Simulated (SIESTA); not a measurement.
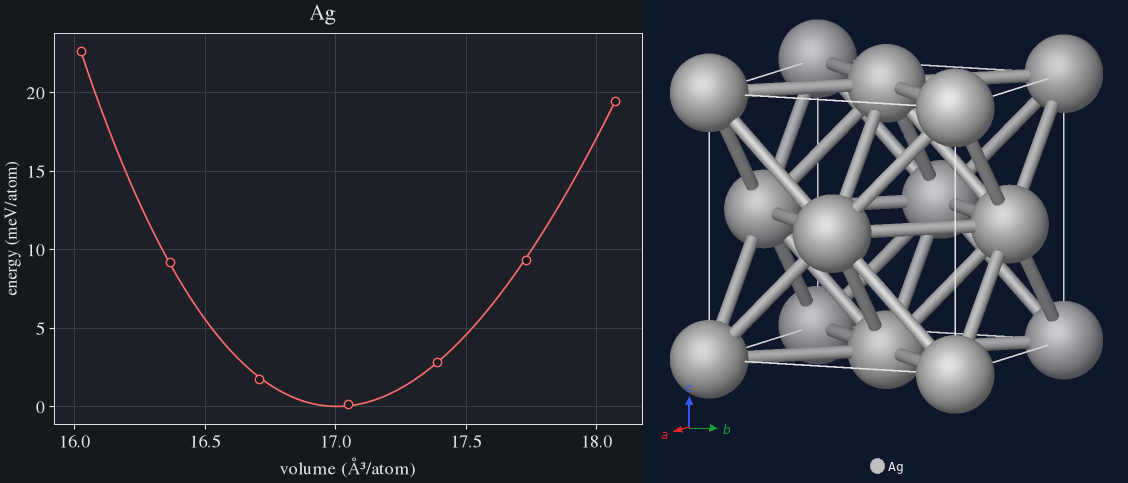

Plotted: energy against volume for Ag, space group Fm-3m (No. 225). The conventional cell is drawn beside the plot.

Starting cell:
```yaml
crystal:
  lattice:
    - [0.00000, 2.04275, 2.04275]
    - [2.04275, 0.00000, 2.04275]
    - [2.04275, 2.04275, 0.00000]
  atoms:
    - { symbol: Ag, position: [0.00000, 0.00000, 0.00000] }
```

How it was computed, with SIESTA 5.4.2: DFT in numerical atomic orbitals with pseudopotentials, no spin polarisation; energies at scaled volumes of the given cell, shape and fractions fixed, counted from the fit's minimum, third-order Birch-Murnaghan fit. Level: PBE with D3(BJ).

- k mesh: 11×11×11
- occupations: Fermi–Dirac
- smearing width: 0.05 eV
- potentials: PseudoDojo 0.4 standard NC
- program settings: basis DZP, mesh cutoff 800 Ry

How stiff is the solid, and where is its volume at rest?

Answer. A third-order Birch–Murnaghan fit gives V0 = 17.01 Å³/atom, B0 = 110 GPa.

Limits of the calculation: short basis over semicore shells.

The computed values:

| volume (Å³/atom) | energy (meV/atom) |
| --- | --- |
| 16.03 | 22.62 |
| 16.37 | 9.17 |
| 16.71 | 1.74 |
| 17.05 | 0.15 |
| 17.39 | 2.80 |
| 17.73 | 9.34 |
| 18.07 | 19.42 |

Time and hardware: the PBE+D3(BJ) equation of state behind this took 2 min on one thread of Arm Neoverse V2. The host was shared with other jobs.
